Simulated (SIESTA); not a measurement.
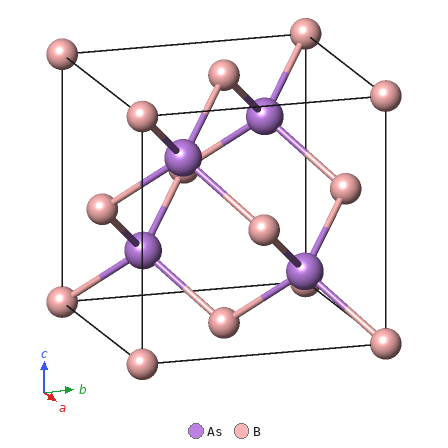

System: BAs, space group F-43m (No. 216). The picture shows the conventional cell.

The given structure:
```yaml
crystal:
  lattice:
    - [0.00000, 2.38850, 2.38850]
    - [2.38850, 0.00000, 2.38850]
    - [2.38850, 2.38850, 0.00000]
  atoms:
    - { symbol: As, position: [0.75000, 0.75000, 0.75000] }
    - { symbol: B, position: [0.00000, 0.00000, 0.00000] }
```

Method: DFT in numerical atomic orbitals with pseudopotentials, non-collinear spins; energies at scaled volumes of the given cell, shape and fractions fixed, counted from the fit's minimum, third-order Birch-Murnaghan fit (SIESTA 5.4.2). Level: LDA, spin-orbit coupling, noncollinear.

- k mesh: 8×8×8
- occupations: Fermi–Dirac
- smearing width: 0.05 eV
- potentials: PseudoDojo 0.4 standard NC
- program settings: basis DZP, mesh cutoff 500 Ry

Predict the energy against volume. The volume takes the values 12.81, 13.08, 13.35, 13.63, 13.90, 14.17, 14.44 Å³/atom.

A third-order Birch–Murnaghan fit gives V0 = 13.73 Å³/atom, B0 = 133 GPa and B′ = 4.9. The energy is 29.14 meV/atom at volume 12.81 Å³/atom and 14.13 meV/atom at 14.44 Å³/atom; the lowest computed point is at volume 13.63 Å³/atom (0.41 meV/atom).

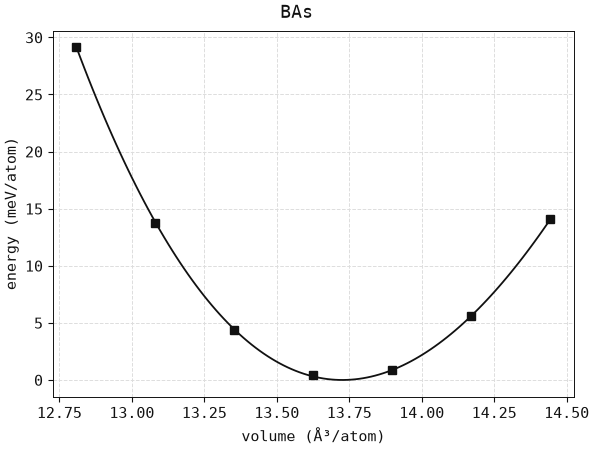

Keep in mind: potentials made for another functional.

Run time: the LDA equation of state with spin-orbit coupling behind this (2 atoms in its input) took 13 min (wall time) on one thread of Arm Neoverse V1. The host was shared with other jobs, which can slow a run.
